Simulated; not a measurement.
# BAs: convergence and level of theory in optics

How far do the settings move the optical read-outs of BAs?

Calculated with an electronic-structure code; DFT, PBE, plane-wave PAW, default files, scalar-relativistic, independent-particle optical response without local fields.

In doubt: masses and optical values from hybrid runs of this build are listed as unsure, which bears on optical spectra.

## Step 1: Starting point

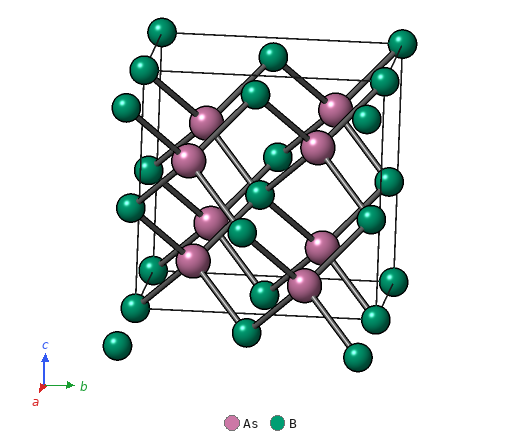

The cell as given, slightly off an axis (arsenic pink, boron teal). 2×1×1 cells are drawn. This picture shows the conventional cell, with its axes. Bonds to atoms that aren't drawn are left out. Some periodic images of atoms are drawn too.

## Step 2: Spectrum

The spectrum is a sum over vertical transitions between filled and empty bands at the fixed density, so many empty bands are needed.

Contents of input.yaml:

```yaml
crystal:
  lattice:
    - [0.0, 2.3885, 2.3885]
    - [2.3885, 0.0, 2.3885]
    - [2.3885, 2.3885, 0.0]
  atoms:
    - { symbol: As, position: [0.75, 0.75, 0.75] }
    - { symbol: B, position: [0.0, 0.0, 0.0] }
kpoints:
  mp_grid: { grid: [8, 8, 8] }
scf:
  occupations: { method: fixed }
hamiltonian:
  xc: pbe
  pseudopotentials: { kind: paw }
output:
  optics:
    e_range: [0, 20]
    de: 0.05
    sigma: 0.1
    nscf_kmesh: { grid: [12, 12, 12] }
    bands: { spectra_wanted_up_to: 20 }
```

On the command line:

```bash
$ dft run input.yaml --threads 4 --pin off --max-ram 8192MiB --backend cpu --events-out ev --progress --plain --runs-dir out
```

Numbers of over 12 decimals in the logs are rounded to 6 here.

Log:

```text
[...]
Crystal: 2 atoms, lattice volume = 27.252 Å³
Basis set: ecut = 420 eV, 531 PW (Γ)
Bands: 13, of which v1, the nominal top of the filled ones, is band 9 counted from 1 (8 counted from 0)
[...]
Space group: F-43m (ITA 216), of the structure as read, at distance tolerance 3.0e-5 Å
k-points: 29 of 512 (time reversal used)
[...]
preconditioner: auto → none  [insulator: Δε(μ)=1.198 eV  Ē_g=12.415 eV  n_scr=8 (ndim 8)  ℏωp=20.1 eV  f_vac=0.001  ε∞_Penn≈3.6]
[...]
SCF 1 converged in 8 iterations: F = -5012.098094 eV  dr2 = 4.41e-12
[...]
SCF converged after 8 iterations
Free energy (F): -5012.098094 eV
[...]
Fermi energy:    11.126702 eV
[...]
(head of the table of spectra)
# eps_inf(xx yy zz) = 10.100309 10.100309 10.100309
# eps_inf_bands = all
# eps_inf_summed_bands(xx yy zz) = 10.061796 10.061796 10.061796
# eps_inf_completed(xx yy zz) = 10.100309 10.100309 10.100309
# k_sum = mesh_cells
# eps2_relative_error = 0.0019
# eps_inf_relative_error = 0.0037
# f_sum_n_eff(xx yy zz) = 8.541911 8.541911 8.541911 of n_electrons = 18.000000
# f_sum_n_eff_momentum_only(xx yy zz) = 8.291066 8.291066 8.291066
# n_bands = 25
# n_bands_set_by = photon_energy
# valid_up_to_ev = 30.975114
# evaluated_top_ev = 73.150000
# all_electron_strengths = true
# band_completion = completed
# lanczos_steps = 6
# wanted_up_to_ev = 20.000000
# change_inside_cells = 0.0001 (estimated)
```

Run time: 5.5 s. Hardware: 4 threads of Arm Neoverse V2, shared host; peak memory 0.59 GiB; 20 s of CPU time.

Read-outs, printed or worked out from the files:

```
electronic dielectric constant ε∞, mean over x, y and z (by symmetry where fewer were run)                                                          : 10.10
absorption onset, first axis (α over 10⁴ cm⁻¹, or the direct gap if that lies higher)                                                               : 3.281 eV
main peak of Im epsilon, first axis                                                                                                                 : 5.589 eV
photocurrent from vertical transitions in a film 500 nm thick on a perfect mirror (two passes), AM1.5G, no front reflection, all carriers collected : 0.8648 mA/cm²
least direct gap on the mesh                                                                                                                        : 3.281 eV
bands summed                                                                                                                                        : 25
spectra valid up to                                                                                                                                 : 30.98 eV
program's estimate of the k-sum error in Im epsilon                                                                                                 : 0.19 %
electrons in the f-sum                                                                                                                              : 8.542
```

The Im ε, any direction has structure finer than the step of the table below, so its rows give means over 1 eV, whole bins alone (the curve runs from 0 to 20 eV). Peaks (eV: height): 5.6: 48.4.

Table of Im ε, any direction by photon energy; means over each step:

```tsv
photon energy (eV)	Im ε, any direction
2	0
3	0.638
4	8.85
5	19.8
6	24.7
7	11.8
8	6.09
9	3.49
10	2.22
11	1.76
12	1.36
13	1.15
14	0.886
15	0.731
16	0.546
17	0.488
18	0.414
19	0.384
```

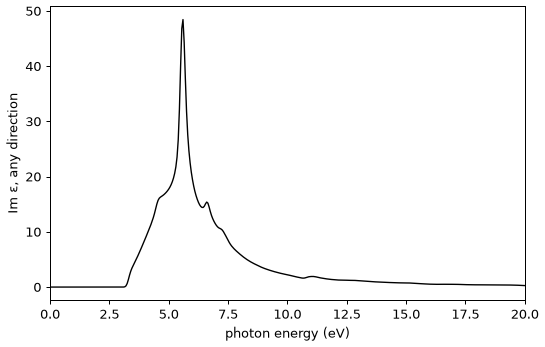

Im ε, any direction, plotted against photon energy.

## Step 3: Base functional on a coarse mesh, 8×8×8

To tell the functional's effect from that of the sum over k, the base functional is repeated as a sum at the points of a coarse mesh.

input.yaml, the sections that differ from step 2:

```yaml
kpoints:
  mp_grid: { grid: [6, 6, 6] }
scf:
  occupations: { method: fixed }
  n_extra_bands: 12
output:
  optics:
    e_range: [0, 15]
    de: 0.05
    sigma: 0.2
    nscf_kmesh: { grid: [8, 8, 8] }
    kdotp_interpolation: "off"
    bands: scf
# crystal, hamiltonian: as in step 2
```

Log:

```text
[...]
Crystal: 2 atoms, lattice volume = 27.252 Å³
Basis set: ecut = 420 eV, 531 PW (Γ)
Bands: 21, of which v1, the nominal top of the filled ones, is band 9 counted from 1 (8 counted from 0)
[...]
k-points: 16 of 216 (time reversal used)
[...]
SCF 1 converged in 8 iterations: F = -5012.081585 eV  dr2 = 1.06e-12
[...]
SCF converged after 8 iterations
Free energy (F): -5012.081585 eV
[...]
Fermi energy:    11.131861 eV
[...]
(head of the table of spectra)
# eps_inf(xx yy zz) = 10.486045 10.486045 10.486045
# eps_inf_bands = summed_by_request
# eps_inf_summed_bands(xx yy zz) = 10.486045 10.486045 10.486045
# k_sum = mesh_points (output.optics.kdotp_interpolation: off)
# eps_inf_relative_error = 0.0678
# f_sum_n_eff(xx yy zz) = 8.298695 8.298695 8.298695 of n_electrons = 18.000000
# f_sum_n_eff_momentum_only(xx yy zz) = 8.265328 8.265328 8.265328
# n_bands = 21
# valid_up_to_ev = 24.854756
# evaluated_top_ev = 66.650000
# all_electron_strengths = true
```

The job ended after 1.1 s (4 threads; peak memory 0.27 GiB; 2.9 s of CPU time).

Read-outs, printed or worked out from the files:

* electronic dielectric constant ε∞, mean over x, y and z (by symmetry where fewer were run): 10.49
* least direct gap on the mesh: 3.278 eV
* bands summed: 21
* spectra valid up to: 24.85 eV
* electrons in the f-sum: 8.299

The sum runs over mesh points 0.28 Å⁻¹ apart with no interpolation, so peaks are partly noise of the mesh and static values carry its error.

The runs together. Table of Im ε by photon energy; read off at these points:

```tsv
photon energy (eV)	base run	base functional on a coarse mesh, 8×8×8
2.0	0	0
3.0	0	0.401
4.0	8.65	6.78
4.4	13.3	25.3
5.0	17.8	16.1
5.5	40.0	56.9
5.6	48.4	49.3
6.0	19.5	5.22
7.0	11.2	7.33
8.0	5.96	10.9
9.0	3.43	1.52
10.0	2.23	1.43
11.0	1.92	1.96
12.0	1.32	1.41
13.0	1.17	0.342
14.0	0.880	1.09
15.0	0.744	1.25
16.0	0.527	-
17.0	0.499	-
18.0	0.404	-
19.0	0.380	-
20.0	0.270	-
```

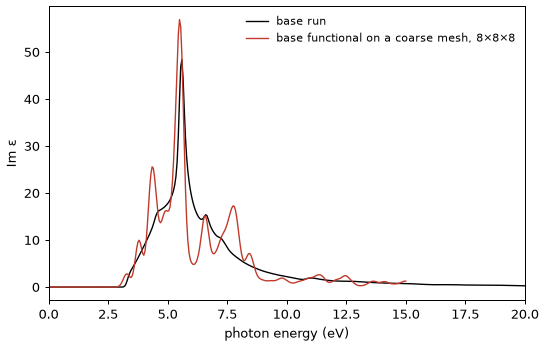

Im ε against photon energy.

ε∞ goes from 10.1 to 10.5 and the least direct gap stays at 3.28 eV, in 19 % of the base run's time. The lines are 0.2 eV wide here and 0.1 eV there, which moves peaks by itself. This run lacks the estimate for the higher bands; the summed bands alone gave 10.1 in the other.

## Step 4: Hybrid HSE06

A hybrid functional mixes in exact exchange, which opens the gap towards quasiparticle values at a higher cost.

This step: DFT, HSE06, plane-wave PAW, default files, scalar-relativistic, independent-particle optical response without local fields.

Changes to input.yaml since step 3:

```diff
@@ -14,3 +14,3 @@
 hamiltonian:
-  xc: pbe
+  xc: hse06
   pseudopotentials: { kind: paw }
@@ -22,3 +22,2 @@
     nscf_kmesh: { grid: [8, 8, 8] }
-    kdotp_interpolation: "off"
     bands: scf
```

Log:

```text
[...]
Crystal: 2 atoms, lattice volume = 27.252 Å³
Basis set: ecut = 420 eV, 531 PW (Γ)
Bands: 21, of which v1, the nominal top of the filled ones, is band 9 counted from 1 (8 counted from 0)
[...]
k-points: 16 of 216 (time reversal used)
[...]
SCF 4 converged in 4 iterations: F = -5013.475669 eV  dr2 = 2.96e-13
[...]
Free energy (F): -5013.475669 eV
[...]
Fermi energy:    10.743506 eV
[...]
(head of the table of spectra)
# eps_inf(xx yy zz) = 8.391300 8.391300 8.391300
# eps_inf_bands = summed_by_request
# eps_inf_summed_bands(xx yy zz) = 8.391300 8.391300 8.391300
# k_sum = mesh_points (a hybrid's exchange is known at the k-points alone)
# f_sum_n_eff(xx yy zz) = 9.277499 9.277499 9.277499 of n_electrons = 18.000000
# f_sum_n_eff_momentum_only(xx yy zz) = 7.301398 7.301398 7.301398
# n_bands = 21
# valid_up_to_ev = 13.744430
# evaluated_top_ev = 72.100000
# all_electron_strengths = true
```

Elapsed: 4.6 min, on 4 threads; peak memory 0.9 GiB; 17 min of CPU time.

This step gave:

| Item | Value |
| --- | --- |
| electronic dielectric constant ε∞, mean over x, y and z (by symmetry where fewer were run) | 8.391 |
| least direct gap on the mesh | 4.118 eV |
| spectra valid up to | 13.74 eV |
| electrons in the f-sum | 9.277 |

The sum runs over mesh points 0.28 Å⁻¹ apart with no interpolation, so peaks are partly noise of the mesh and static values carry its error.

The runs together. Table of Im ε by photon energy; read off at these points:

```tsv
photon energy (eV)	yardstick	hybrid HSE06
2.0	0	0
3.0	0.401	0
4.0	6.78	1.63
4.4	25.3	1.95
5.0	16.1	5.55
5.5	56.9	16.2
6.0	5.22	14.5
6.6	15.1	50.5
7.0	7.33	4.95
7.8	17.2	11.0
8.0	10.9	6.55
9.0	1.52	17.2
10.0	1.43	2.62
11.0	1.96	1.56
12.0	1.41	1.20
13.0	0.342	2.16
14.0	1.09	-
15.0	1.25	-
```

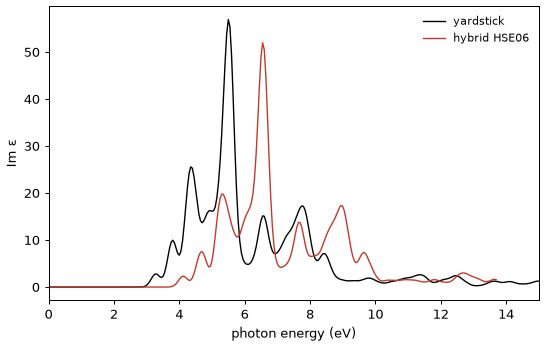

Im ε, plotted against photon energy.

Against “base functional on a coarse mesh, 8×8×8”: ε∞ goes from 10.5 to 8.39 and the least direct gap goes from 3.28 to 4.12 eV, at 263 times that run's time.

## Step 5: Functional r2SCAN

r2SCAN is a meta-GGA; through the kinetic-energy density it tends to open gaps somewhat over a GGA.

This step: DFT, r2SCAN, plane-wave PAW, default files, scalar-relativistic, independent-particle optical response without local fields.

Contents of input.yaml:

```yaml
crystal:
  lattice:
    - [0.0, 2.3885, 2.3885]
    - [2.3885, 0.0, 2.3885]
    - [2.3885, 2.3885, 0.0]
  atoms:
    - { symbol: As, position: [0.75, 0.75, 0.75] }
    - { symbol: B, position: [0.0, 0.0, 0.0] }
kpoints:
  mp_grid: { grid: [8, 8, 8] }
scf:
  occupations: { method: fixed }
hamiltonian:
  xc: r2scan
  pseudopotentials: { kind: paw }
output:
  optics:
    e_range: [0, 20]
    de: 0.05
    sigma: 0.1
    nscf_kmesh: { grid: [12, 12, 12] }
    bands: { spectra_wanted_up_to: 20 }
```

Log:

```text
[...]
Crystal: 2 atoms, lattice volume = 27.252 Å³
Basis set: ecut = 500 eV, 701 PW (Γ), exchange–correlation on 100×100×100 points (64 copies of the dense FFT grid, shifted against one another)
Bands: 13, of which v1, the nominal top of the filled ones, is band 9 counted from 1 (8 counted from 0)
[...]
k-points: 29 of 512 (time reversal used)
[...]
SCF 1 converged in 9 iterations: F = -5021.339366 eV  dr2 = 3.29e-14
[...]
SCF converged after 9 iterations
Free energy (F): -5021.339366 eV
[...]
Fermi energy:    11.038714 eV
[...]
(head of the table of spectra)
# eps_inf(xx yy zz) = 9.313831 9.313831 9.313831
# eps_inf_bands = all
# eps_inf_summed_bands(xx yy zz) = 9.276409 9.276409 9.276409
# eps_inf_completed(xx yy zz) = 9.313831 9.313831 9.313831
# k_sum = mesh_cells
# eps2_relative_error = 0.0018
# eps_inf_relative_error = 0.0037
# f_sum_n_eff(xx yy zz) = 8.981333 8.981333 8.981333 of n_electrons = 18.000000
# f_sum_n_eff_momentum_only(xx yy zz) = 7.877643 7.877643 7.877643
# n_bands = 25
# n_bands_set_by = photon_energy
# valid_up_to_ev = 32.630679
# evaluated_top_ev = 75.700000
# all_electron_strengths = true
# band_completion = completed
# lanczos_steps = 6
# wanted_up_to_ev = 20.000000
# change_inside_cells = 0.0000 (estimated)
```

Elapsed: 9.5 s, on 4 threads; peak memory 0.67 GiB; 34 s of CPU time.

This step gave:

```
electronic dielectric constant ε∞, mean over x, y and z (by symmetry where fewer were run)                                                          : 9.314
absorption onset, first axis (α over 10⁴ cm⁻¹, or the direct gap if that lies higher)                                                               : 3.442 eV
main peak of Im epsilon, first axis                                                                                                                 : 6.022 eV
photocurrent from vertical transitions in a film 500 nm thick on a perfect mirror (two passes), AM1.5G, no front reflection, all carriers collected : 0.5289 mA/cm²
least direct gap on the mesh                                                                                                                        : 3.442 eV
bands summed                                                                                                                                        : 25
spectra valid up to                                                                                                                                 : 32.63 eV
program's estimate of the k-sum error in Im epsilon                                                                                                 : 0.18 %
electrons in the f-sum                                                                                                                              : 8.981
```

The Im ε has structure finer than the step of the table below, so its rows give means over 2 eV, whole bins alone (the curve runs from 0 to 20 eV). Peaks (eV: height): base run 5.6: 48.4; functional r2SCAN 6.0: 45.1.

The runs together. Table of Im ε by photon energy; means over each step:

```tsv
photon energy (eV)	base run	functional r2SCAN
2	0	0
4	8.89	5.67
6	21.5	21.0
8	6.55	8.33
10	2.31	2.83
12	1.43	1.58
14	0.907	1.03
16	0.574	0.657
18	0.424	0.441
```

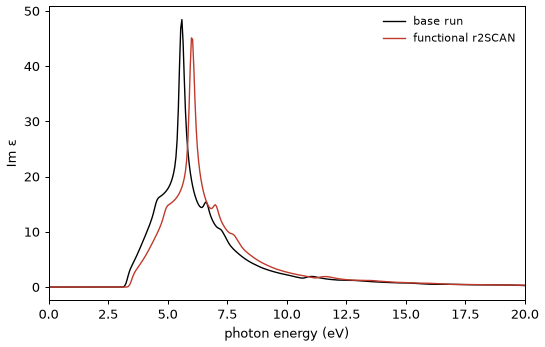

Im ε against photon energy.

ε∞ goes from 10.1 to 9.31, the least direct gap goes from 3.28 to 3.44 eV, the onset goes from 3.28 to 3.44 eV and the main peak goes from 5.59 to 6.02 eV, at 1.7 times the base run's time.

## Step 6: Functional LDA

Another local or semilocal functional on the same cell shows how much of the result is the choice of functional.

This step: DFT, LDA, plane-wave PAW, default files, scalar-relativistic, independent-particle optical response without local fields.

Changes to input.yaml since step 5:

```diff
@@ -13,3 +13,3 @@
 hamiltonian:
-  xc: r2scan
+  xc: lda
   pseudopotentials: { kind: paw }
```

Log:

```text
[...]
Crystal: 2 atoms, lattice volume = 27.252 Å³
Basis set: ecut = 420 eV, 531 PW (Γ)
Bands: 13, of which v1, the nominal top of the filled ones, is band 9 counted from 1 (8 counted from 0)
[...]
k-points: 29 of 512 (time reversal used)
[...]
SCF 1 converged in 8 iterations: F = -4923.516982 eV  dr2 = 5.09e-14
[...]
SCF converged after 8 iterations
Free energy (F): -4923.516982 eV
[...]
Fermi energy:    10.841500 eV
[...]
(head of the table of spectra)
# eps_inf(xx yy zz) = 10.238917 10.238917 10.238917
# eps_inf_bands = all
# eps_inf_summed_bands(xx yy zz) = 10.200079 10.200079 10.200079
# eps_inf_completed(xx yy zz) = 10.238917 10.238917 10.238917
# k_sum = mesh_cells
# eps2_relative_error = 0.0019
# eps_inf_relative_error = 0.0037
# f_sum_n_eff(xx yy zz) = 8.532428 8.532428 8.532428 of n_electrons = 18.000000
# f_sum_n_eff_momentum_only(xx yy zz) = 8.291696 8.291696 8.291696
# n_bands = 25
# n_bands_set_by = photon_energy
# valid_up_to_ev = 30.945387
# evaluated_top_ev = 73.200000
# all_electron_strengths = true
# band_completion = completed
# lanczos_steps = 6
# wanted_up_to_ev = 20.000000
# change_inside_cells = 0.0001 (estimated)
```

Wall time 6 s (4 threads); peak memory 0.59 GiB.

Read-outs, printed or worked out from the files:

```
electronic dielectric constant ε∞, mean over x, y and z (by symmetry where fewer were run)                                                          : 10.24
absorption onset, first axis (α over 10⁴ cm⁻¹, or the direct gap if that lies higher)                                                               : 3.253 eV
main peak of Im epsilon, first axis                                                                                                                 : 5.532 eV
photocurrent from vertical transitions in a film 500 nm thick on a perfect mirror (two passes), AM1.5G, no front reflection, all carriers collected : 0.9306 mA/cm²
least direct gap on the mesh                                                                                                                        : 3.253 eV
spectra valid up to                                                                                                                                 : 30.95 eV
program's estimate of the k-sum error in Im epsilon                                                                                                 : 0.19 %
electrons in the f-sum                                                                                                                              : 8.532
```

(Continued in part 2 of 2.)

[Logs are printed without paths, hosts, clocks, repeated set-up lines and the standing remarks that a program may print on its own settings, such as how far it seeks lower states.]

[Hosts, paths, dates, database ids (printed as entryN), source tags and the programs' standing remarks are cut or masked in the printed files.]
